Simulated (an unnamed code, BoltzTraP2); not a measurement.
# Band extrema and thermoelectric coefficients of CdSe (Cadmoselite)

How do electrons and holes move in CdSe (Cadmoselite)? Find the band edges, their curvature and the transport coefficients against doping.

Main program and level: unnamed code; DFT PBEsol, scalar-relativistic, plane waves, PAW.

The database entry behind the starting cell differs from later determinations by our own check (inner coordinate of an old entry), so it need not match the best structure at ambient conditions.

## Step 1: The starting structure

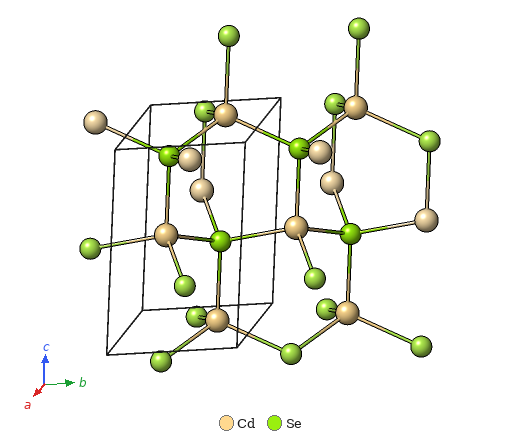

The cell as given, slightly off an axis (cadmium orange, selenium green). 1×2×1 cells are drawn. Some periodic images of atoms are drawn too.

## Step 2: A first look on a coarse mesh

A coarse mesh with broad smearing shows cheaply whether there is a gap and how far the cell is from rest. The later settings follow from it.

input.yaml reads:

```yaml
crystal:
  lattice:
    - [4.3, 0.0, 0.0]
    - [-2.15, 3.723909, 0.0]
    - [0.0, 0.0, 7.02]
  atoms:
    - { symbol: Cd, position: [0.333333, 0.666667, 0.0] }
    - { symbol: Cd, position: [0.666667, 0.333333, 0.5] }
    - { symbol: Se, position: [0.333333, 0.666667, 0.385] }
    - { symbol: Se, position: [0.666667, 0.333333, 0.885] }
kpoints:
  mp_grid: { grid: [6, 6, 4] }
hamiltonian:
  xc: pbesol
scf:
  occupations: { method: gaussian, width: 0.05 }
output:
  forces: true
  stress: true
  eigenvalues: true
```

Command:

```
dft run input.yaml --threads 4 --pin off --max-ram 9216MiB --backend cpu --events-out ev --progress --plain --runs-dir out
```

Numbers of over 12 decimals in the logs are rounded to 6 here.

Output:

```text
Warning: the atoms were moved onto the symmetric positions of the space group found under crystal.symmetry.tolerance 1.0e-5 (fractional; no operation is sought that the atoms, as they stand in a round, miss by more than twice it, and no atom is moved by as much as it), and the run uses the moved positions. Before a round's move an operation carried an atom to 4.30e-6 Å from where it should land, the largest such dist [...]
Engine: dft, aarch64-unknown-linux-gnu
Pseudopotentials: kind: paw
Pseudopotential: Cd, paw, valence charge 20, recommended cutoff 420 eV (normal), Cd.paw
Pseudopotential: Se, paw, valence charge 16, recommended cutoff 420 eV (normal), Se.paw
Functional definition: PBEsol
  exchange = pbesol_x
  correlation = pbesol_c
Crystal: 4 atoms, lattice volume = 112.410 Å³
Basis set: ecut = 420 eV, 2189 PW (Γ), exchange–correlation on 60×60×96 points (8 copies of the dense FFT grid, shifted against one another)
Bands: 44, of which v1, the nominal top of the filled ones, is band 36 counted from 1 (35 counted from 0)
Symmetry: 12 space group operations
Space group: P63mc (ITA 186), of the structure as read, at distance tolerance 4.8e-5 Å
k-points: 21 of 144 (time reversal used)
Non-local potential: Cd, projectors of the file, l = 0: 3, l = 1: 2, l = 2: 2, l = 3: 1
Non-local potential: Se, projectors of the file, l = 0: 2, l = 1: 2, l = 2: 3, l = 3: 1
PAW form: soft (Blöchl's): semilocal exchange-correlation on the pseudo side does not see the compensation charge
PAW frozen core: Cd, regenerated for the run's functional, and the local potential with it (the file was generated under x = pbe(κ = 0.804, μ = 0.219515), c = pbe(β = 0.066725))
PAW frozen core: Se, regenerated for the run's functional, and the local potential with it (the file was generated under x = pbe(κ = 0.804, μ = 0.219515), c = pbe(β = 0.066725))
PAW one-centre angular grid: Cd, 590 points (default); XC on 64 Gauss nodes
PAW one-centre angular grid: Se, 590 points (default); XC on 64 Gauss nodes
Initial density: superposition of atomic densities (neutral atoms: chi_scale 0, normalization atom), corrected by the library's trained network
Initial wavefunctions: pseudopotential atomic-orbital guess
Functional: x = pbesol(κ = 0.804, μ = 0.123457), c = pbesol(β = 0.046)
SCF iter   1: F=—  HF=-27218.799421 eV  |F-HF|=—  |Δ(HF+E_count)|=         —  Δρ=4.19e-3  dr2=2.31e-2  ethr=1.77e-3  ⟨swp⟩=6.3  Hψ=3389  notcnv=0  defer=12
preconditioner: auto → Resta (q_TF=auto, 2.533 Å⁻¹)  ε∞=4.1  [insulator: Δε(μ)=0.537 eV  Ē_g=12.017 eV  σ=0.050 eV  W_gap=1.00  n_scr=34 (ndim 8)  ℏωp=21.0 eV  f_vac=0.201  D(μ)=0.00/eV (n_scr^D=0)  ε∞_Penn≈4.1]
SCF iter   2: F=—  HF=-27218.793520 eV  |F-HF|=—  |Δ(HF+E_count)|=   5.90e-3  Δρ=1.60e-3  dr2=4.36e-3  ethr=3.21e-5  ⟨swp⟩=2.0  Hψ=1517  notcnv=0  defer=55
SCF iter   3: F=—  HF=-27218.792753 eV  |F-HF|=—  |Δ(HF+E_count)|=   7.67e-4  Δρ=5.30e-4  dr2=4.62e-4  ethr=6.06e-6  ⟨swp⟩=2.0  Hψ=1167  notcnv=0  defer=35
automatic band count: iteration 3 solves 43 bands in place of 44: the levels show a gap, and the empty bands left out lie too high to hold charge; the band table lists the bands solved (type scf.n_extra_bands for more)
SCF iter   4: F=—  HF=-27218.792893 eV  |F-HF|=—  |Δ(HF+E_count)|=   1.40e-4  Δρ=1.69e-4  dr2=4.82e-5  ethr=6.42e-7  ⟨swp⟩=2.0  Hψ=1238  notcnv=0  defer=35
SCF iter   5: F=—  HF=-27218.792980 eV  |F-HF|=—  |Δ(HF+E_count)|=   8.69e-5  Δρ=6.02e-5  dr2=4.66e-6  ethr=6.69e-8  ⟨swp⟩=2.0  Hψ=1225  notcnv=0  defer=35
SCF iter   6: F=—  HF=-27218.792985 eV  |F-HF|=—  |Δ(HF+E_count)|=   5.41e-6  Δρ=2.39e-5  dr2=7.49e-7  ethr=6.47e-9  ⟨swp⟩=2.3  Hψ=1537  notcnv=0  defer=35
SCF iter   7: F=-27218.792987 eV  HF=-27218.792986 eV  |F-HF|=1.33e-7  |Δ(HF+E_count)|=   1.26e-6  Δρ=5.25e-6  dr2=4.91e-8  ethr=1.39e-10  ⟨swp⟩=6.6  Hψ=3993  notcnv=0
SCF 1 converged in 7 iterations: F = -27218.792987 eV  dr2 = 4.91e-8
  greatest PAW one-centre occupation: 1.000 electrons in one spin orbital (limit 2), on the Cd atom at site 1 (counted from 0), in its partial waves of l = 0
SCF converged after 7 iterations
Free energy (F): -27218.792987 eV
Harris-Foulkes:  -27218.792986 eV  (|F-HF|=1.33e-7)
Internal energy: -27218.792987 eV  (E = F + TS)
E sigma→0 (E₀):  -27218.792987 eV
Fermi energy:    7.634879 eV
--- Per-component energies (eV) ---
  E_band       = -1788.649965
  E_kinetic    = 1247.261378
  E_local      = -12783.407171  (includes V_loc(G=0)·N_el)
  E_nonlocal   = -1112.134630
  E_hartree    = 6070.592453
  E_xc         = -557.152253
  E_vxc        = -637.716172  (∫ρ·V_xc dr)
  E_paw        = -11763.649483  (= ΣΔE_a)
  E_vpaw       = -643.845045  (= ΣTr[D̂ρ^β])
  E_aug_tail   = -0.001159  (compensation charges beyond the density's cutoff)
  E_ewald      = -8323.002942
  E_core_change = 2.700820  (= ΣΔE_core)
  E_smearing   = -0.000000  (= −TS)
  E_closure    = 0.000000  (closes the sum)
  Σ components = -27218.792987   (vs F -27218.792987, Δ=0.00e0)
--- Forces (eV/Å), atoms counted from 1 ---
  atom   1  Cd     0.00000000     0.00000000     0.26555072
  atom   2  Cd     0.00000000    -0.00000000     0.26555072
  atom   3  Se    -0.00000000     0.00000000    -0.26552781
  atom   4  Se    -0.00000000    -0.00000000    -0.26552781
  max |Σ_I F_I| component: 4.58e-5 eV/Å
--- Stress (GPa, compression-positive) ---
        0.775341       0.000000      -0.000000
       -0.000000       0.775341       0.000000
       -0.000000      -0.000000      -1.065900
  P = ⅓ Tr σ = 0.1616 GPa (1.616 kbar)
--- Band table (eV; the first three rows and the last of 21) ---
  k-point 0: bands = [... 32 lower, 6.6192, 7.3321, 7.3449, 7.3449, 7.9218, 9.3614, 13.1562, 13.1562, ... 3 higher]
  k-point 1: bands = [... 32 lower, 6.7182, 6.7182, 7.2306, 7.2306, 8.9836, 9.4665, 12.9482, 13.2383, ... 3 higher]
  k-point 2: bands = [... 32 lower, 6.9668, 6.9668, 6.9668, 6.9668, 9.5860, 9.5860, 13.0589, 13.0589, ... 3 higher]
  k-point 20: bands = [... 32 lower, 4.8215, 4.8215, 6.2781, 6.2781, 11.0539, 11.0539, 13.1397, 13.1397, ... 3 higher]
```

Elapsed: 2.1 s, on 4 threads of Arm Neoverse V2, shared host; peak memory 0.42 GiB.

In the SCF lines HF is the Harris–Foulkes energy and dr2 the Hartree energy of the density residual, in eV; the loop may stop once dr2 is under the threshold and the program's other checks hold. Hψ counts applications of the Hamiltonian.

Numbers from this step:

```
free energy                         : -27218.7930 eV
pressure                            : 0.1616 GPa
energy per atom                     : -6804.6982 eV
volume per atom                     : 28.10 Å³
VBM k                               : 0, 0, 0
CBM k                               : 0, 0, 0
gap on the ground-state mesh        : 0.5769 eV
direct gap on the ground-state mesh : 0.5769 eV
```

Force by atom:

```
atom  x (eV/Å)  y (eV/Å)  z (eV/Å)   size
 Cd1     0.000     0.000     0.266  0.266
 Cd2     0.000     0.000     0.266  0.266
 Se3     0.000     0.000    -0.266  0.266
 Se4     0.000     0.000    -0.266  0.266
```

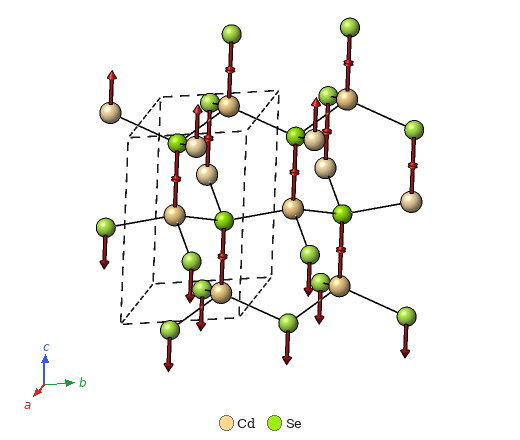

Force as arrows, the longest 0.266 eV/Å. 1×2×1 cells are drawn. Some periodic images of atoms are drawn too.

The cell starts near rest (0.2 GPa), and the mesh shows a gap of 0.58 eV.

## Step 3: Run at the given cell

The cell keeps its given size, so that the results do not carry the functional's error in volume. The ions relax in it.

input.yaml, the sections that differ from step 2:

```yaml
kpoints:
  mp_grid: { grid: [9, 9, 6] }
scf:
  occupations: { method: gaussian, width: 0.02 }
output:
  forces: true
  stress: true
  eigenvalues: true
  populations: true
  write_density: true
  write_potential: true
  elf: true
  volumetric_format: npy
relax:
  adjacent_minimum: "off"
  f_tol: 0.001
  max_steps: 60
# crystal, hamiltonian: as in step 2
```

Output:

```text
[...]
Warning: output.stress: scf.convergence.dr2_threshold = 1e-9 eV (the default of a walk held to its f_tol) is looser than the 4e-10 eV advised for a printed stress (1e-10 eV for each atom of the cell: 4). What an SCF threshold leaves in a stress goes as its square root, and in the free energy as the threshold itself, and one threshold admits the most on a small cell: [figures from the program's tests cut] Every solve  [...]
[...]
Crystal: 4 atoms, lattice volume = 112.410 Å³
Basis set: ecut = 420 eV, 2189 PW (Γ), exchange–correlation on 60×60×96 points (8 copies of the dense FFT grid, shifted against one another)
Bands: 44, of which v1, the nominal top of the filled ones, is band 36 counted from 1 (35 counted from 0)
Symmetry: 12 space group operations
[...]
k-points: 48 of 486 (time reversal used)
[...]
SCF iter   1: F=—  HF=-27218.805078 eV  |F-HF|=—  |Δ(HF+E_count)|=         —  Δρ=4.26e-3  dr2=2.42e-2  ethr=1.77e-3  ⟨swp⟩=6.5  Hψ=7870  notcnv=0
[...]
SCF iter   7: F=-27218.798344 eV  HF=-27218.798343 eV  |F-HF|=1.43e-7  |Δ(HF+E_count)|=   1.41e-6  Δρ=5.43e-6  dr2=5.34e-8  ethr=1.39e-10  ⟨swp⟩=10.3  Hψ=14606  notcnv=0
SCF 1 converged in 7 iterations: F = -27218.798344 eV  dr2 = 5.34e-8
[...]
relax step   1: F+E_penalty+E_count = -27218.79834359 eV  Δ(F+E_penalty+E_count) = +0.000e0 eV  max|allowed force component| = 2.643e-1 eV/Å  Δτ_max = 0.0000 Å  (7 SCF iters, dr2 threshold 1.00e-7 eV, accepted)
[...]
iter 1 solved again at ethr=1.28e-5 eV; its pass at ethr=3.10e-3 eV (dr2=9.20e-3 eV) is discarded
[...]
SCF iter   5: F=-27218.816535 eV  HF=-27218.816535 eV  |F-HF|=3.84e-7  |Δ(HF+E_count)|=   5.90e-7  Δρ=2.84e-5  dr2=1.03e-6  ethr=6.07e-9  ⟨swp⟩=13.2  Hψ=17182  notcnv=0
SCF 2 converged in 5 iterations: F = -27218.816535 eV  dr2 = 1.03e-6
relax step   2: F+E_penalty+E_count = -27218.81653518 eV  Δ(F+E_penalty+E_count) = -1.819e-2 eV  max|allowed force component| = 7.063e-3 eV/Å  Δτ_max = 0.0321 Å  (5 SCF iters, dr2 threshold 4.37e-6 eV, accepted)
[...]
SCF iter   5: F=-27218.816535 eV  HF=-27218.816535 eV  |F-HF|=6.55e-11  |Δ(HF+E_count)|=   5.52e-9  Δρ=5.82e-7  dr2=3.24e-10  ethr=1.39e-12  ⟨swp⟩=7.5  Hψ=10688  notcnv=0
SCF 3 converged in 5 iterations: F = -27218.816535 eV  dr2 = 3.24e-10
relax step   3: F+E_penalty+E_count = -27218.81653549 eV  Δ(F+E_penalty+E_count) = -3.081e-7 eV  max|allowed force component| = 6.927e-3 eV/Å  Δτ_max = 0.0000 Å  (5 SCF iters, accepted)
[...]
relax step   4: F+E_penalty+E_count = -27218.81654585 eV  Δ(F+E_penalty+E_count) = -1.036e-5 eV  max|allowed force component| = 4.314e-4 eV/Å  Δτ_max = 0.0008 Å  (4 SCF iters, dr2 threshold 3.00e-9 eV, accepted)
[...]
SCF iter   2: F=-27218.816546 eV  HF=-27218.816546 eV  |F-HF|=5.82e-10  |Δ(HF+E_count)|=   4.99e-6  Δρ=7.87e-7  dr2=9.75e-10  ethr=1.39e-12  ⟨swp⟩=4.7  Hψ=10939  notcnv=0
SCF 5 converged in 2 iterations: F = -27218.816546 eV  dr2 = 9.75e-10
relax step   5: F+E_penalty+E_count = -27218.81654585 eV  Δ(F+E_penalty+E_count) = -1.528e-10 eV  max|allowed force component| = 4.313e-4 eV/Å  Δτ_max = 0.0000 Å  (2 SCF iters, accepted)
SCF converged after 2 iterations
Free energy (F): -27218.816546 eV
[...]
Internal energy: -27218.816546 eV  (E = F + TS)
E sigma→0 (E₀):  -27218.816546 eV
Fermi energy:    7.631759 eV
[...]
--- Forces (eV/Å), atoms counted from 1 ---
  atom   1  Cd     0.00000000     0.00000000    -0.00043018
  atom   2  Cd     0.00000000    -0.00000000    -0.00043018
  atom   3  Se     0.00000000     0.00000000     0.00043232
  atom   4  Se     0.00000000    -0.00000000     0.00043232
  max |Σ_I F_I| component: 4.28e-6 eV/Å
--- Stress (GPa, compression-positive) ---
        0.058668       0.000000      -0.000000
        0.000000       0.058668      -0.000000
       -0.000000      -0.000000       0.052885
  P = ⅓ Tr σ = 0.0567 GPa (0.567 kbar)
--- Band table (eV; the first three rows and the last of 48) ---
  k-point 0: bands = [... 32 lower, 6.5878, 7.3079, 7.3612, 7.3612, 7.9018, 9.4669, 13.1577, 13.1577, ... 4 higher]
  k-point 1: bands = [... 32 lower, 6.6354, 6.6354, 7.3045, 7.3045, 8.5906, 9.5113, 13.1791, 13.1958, ... 4 higher]
  k-point 2: bands = [... 32 lower, 6.7682, 6.7682, 7.1537, 7.1537, 9.3157, 9.6141, 12.8802, 13.3237, ... 4 higher]
  k-point 47: bands = [... 32 lower, 4.8815, 4.8815, 6.2183, 6.2183, 11.0324, 11.0324, 13.0473, 13.0473, ... 4 higher]
--- Relaxed structure (5 steps of the walk, 5 accepted, 0 SCFs on fresh bases) ---
  F+E_penalty+E_count = -27218.81654585 eV   max|allowed force component| = 4.313e-4 eV/Å
  atoms:
    - { symbol: Cd, position: [0.333333, 0.666667, 0.0046828] }
    - { symbol: Cd, position: [0.666667, 0.333333, 0.504683] }
    - { symbol: Se, position: [0.333333, 0.666667, 0.380317] }
    - { symbol: Se, position: [0.666667, 0.333333, 0.880317] }
--- Löwdin populations: 4 sites ---
  site symbol       q [e]
     0     Cd     18.7763
     1     Cd     18.7763
     2     Se     17.0249
     3     Se     17.0249
  spilling = 0.005521 (of n_electrons = 72.000000)
```

The job ended after 23 s (4 threads; peak memory 0.54 GiB).

Relaxation path:

```
step  energy less that of the first step (eV)  largest force component (eV/Å)
   1                                   0.0000                          0.2643
   2                                  -0.0182                          0.0071
   3                                  -0.0182                          0.0069
   4                                  -0.0182                          0.0004
   5                                  -0.0182                          0.0004
```

The run keeps the 12 symmetry operations that it works with, so distortions that break them were not tested.

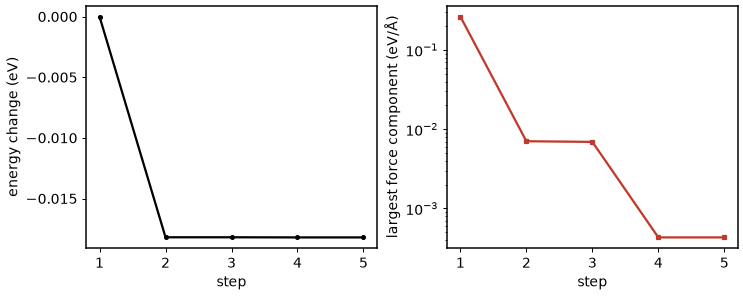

Energy and largest force along the relaxation.

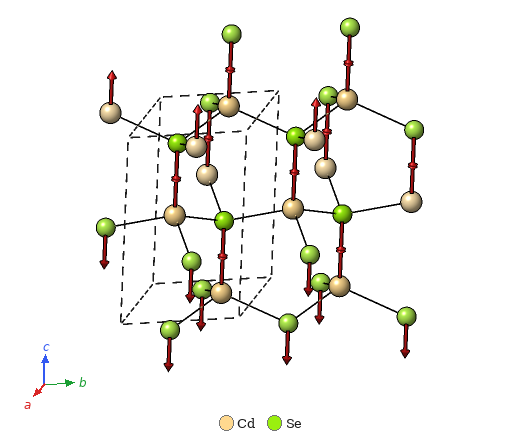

Displacements in the relaxation, exaggerated; the longest in the cell stands for 0.03 Å. 1×2×1 cells are drawn. Some periodic images of atoms are drawn too.

The atoms that moved most (Å):

```
atom     dx     dy      dz  length
 Se3  0.000  0.000  -0.033   0.033
 Cd2  0.000  0.000   0.033   0.033
 Cd1  0.000  0.000   0.033   0.033
 Se4  0.000  0.000  -0.033   0.033
```

The relaxed structure:

```xyz
4
Lattice="4.3000 0.0000 0.0000 -2.1500 3.7239 0.0000 0.0000 0.0000 7.0200" Properties=species:S:1:pos:R:3 pbc="T T T"
Cd    0.0000    2.4826    0.0329
Cd    2.1500    1.2413    3.5429
Se    0.0000    2.4826    2.6698
Se    2.1500    1.2413    6.1798
```

Numbers from this step:

* free energy: -27218.8165 eV
* pressure: 0.05674 GPa
* energy per atom: -6804.7041 eV
* gap on the ground-state mesh: 0.5405 eV
* direct gap on the ground-state mesh: 0.5405 eV

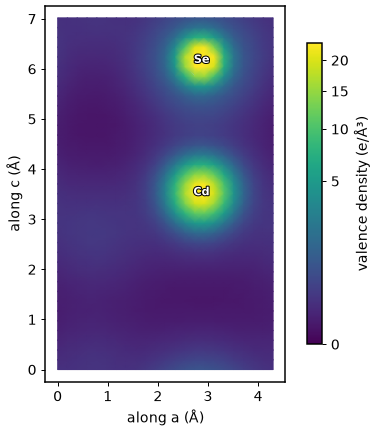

Valence density in the ac plane at fractional y = 0.333, with atoms of Cd and Se within 0.2 Å of it. It is the smooth field of the valence electrons, not physical close to the nuclei. The colour scale is stretched toward low values.

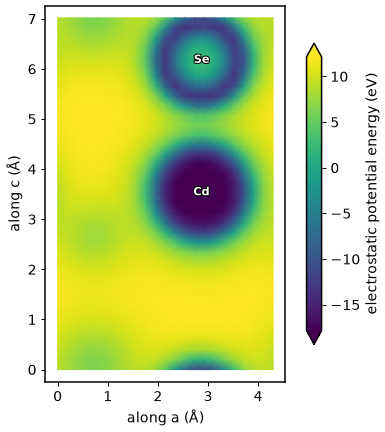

Electrostatic potential energy in the ac plane at fractional y = 0.333, with atoms of Cd and Se within 0.2 Å of it. With pseudopotentials it is smooth inside the atoms' cores, unlike the true potential.

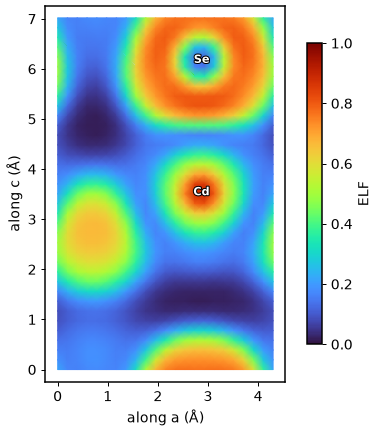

ELF in the ac plane at fractional y = 0.333, with atoms of Cd and Se within 0.2 Å of it. It is the smooth field of the valence electrons, not physical close to the nuclei.

From the first step to the last the energy fell by 0.018 eV, and the largest move was 0.033 Å (Se3 and 3 other atoms alike).

(Part 1 of 4 ends here.)

[Launcher and loader lines and one remark on files are left out of these logs.]

[Logs are printed without paths, hosts, clocks, repeated set-up lines and the standing remarks that a program may print on its own settings, such as how far it seeks lower states.]

[Hosts, paths, dates, database ids (printed as entryN), source tags and the programs' standing remarks are cut or masked in the printed files.]
